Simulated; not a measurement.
# Phonons of MgAu

MgAu in the cubic space group Pm3̄m; a = 3.259 Å. The plot shows phonons computed with PBEsol from force constants that density-functional perturbation theory gave on 4 × 4 × 4 wavevectors (a plane-wave cutoff of 420 eV and 12 × 12 × 12 k-points), at the computed lattice constants. Acoustic and optical branches have colours of their own.

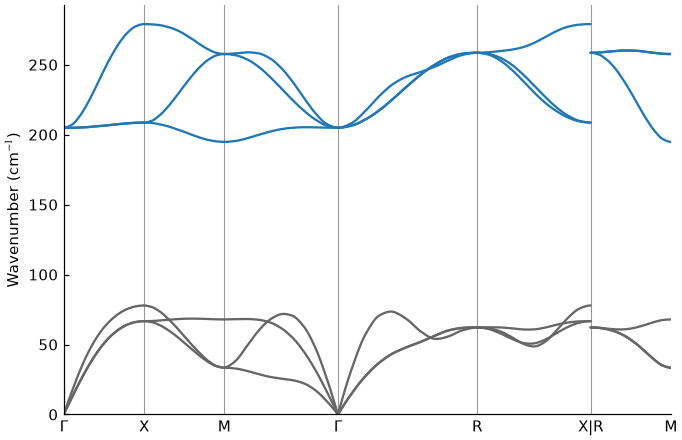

Between 77.9 and 195 cm⁻¹ there are no modes; this gap parts the acoustic from the optical branches on these lines. Along Γ–X, for example, the two lowest branches coincide: they are the transverse acoustic pair, which reaches 66.7 cm⁻¹ at X. The zero-point energy comes to 27.0 meV per atom.

| point | frequencies (cm⁻¹) |
| --- | --- |
| Γ | 0.0 (3×), 205 (3×) |
| X | 66.7 (2×), 77.9, 209 (2×), 279 |
| M | 33.4 (2×), 67.9, 195, 258 (2×) |
| R | 62.2 (3×), 258 (3×) |

Measured cost: 4.7 min on 4 threads of Arm Neoverse V1, shared host (DFPT phonons, PBEsol, MgAu, 2 atoms, k-mesh 12×12×12, cutoff 420 eV, q-mesh 4×4×4).
